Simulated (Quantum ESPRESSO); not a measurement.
# RbCaH₃: infrared lines

RbCaH₃ (space group Pm3̄m, No. 221), with a = 4.397 Å. The modes were computed with LDA in Quantum ESPRESSO (a plane-wave cutoff of 1102 eV and 6 × 6 × 6 k-points), at the computed lattice constants. Each line is drawn with a width of 6 cm⁻¹, chosen for the plot; the lines are those of transverse modes, and the longitudinal ones of polar modes lie higher.

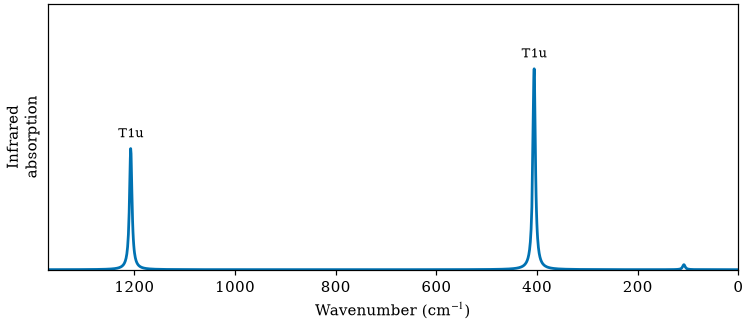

## Exercises

1. At which wavenumber is the strongest infrared line?
2. How many lines does the infrared spectrum show, counting those above 3 % of the strongest?

## Answers

1. 405.9 cm⁻¹.
2. Two, although there are 12 optical modes at the zone centre.

| frequency (cm⁻¹) | modes | symmetry | infrared (strongest = 100) |
| --- | --- | --- | --- |
| 108.3 | 3 | T1u | 2.5 |
| 349.5 | 3 | T2u | 0 |
| 405.9 | 3 | T1u | 100 |
| 1207.3 | 3 | T1u | 60 |

Wall times in the study that this comes from, which may hold more runs than are used here (LDA, RbCaH3, 5 atoms, k-mesh 6×6×6, cutoff 81 Ry), on shared hosts:

| program | run | hardware | wall time |
| --- | --- | --- | --- |
| Quantum ESPRESSO's pw.x | SCF | 4 MPI ranks of Intel Xeon at 2.70GHz | 17 s |
| Quantum ESPRESSO's ph.x | phonons by linear response | 4 MPI ranks of Intel Xeon at 2.70GHz | 8.9 min |
| Quantum ESPRESSO's dynmat.x | zone-centre modes, IR and Raman | 1 thread of Intel Xeon at 2.70GHz | 0.75 s |

Each time is that of one step. Some steps read the files of earlier runs, which need not all be listed here.

[This study's Quantum ESPRESSO runs used version 7.5.]
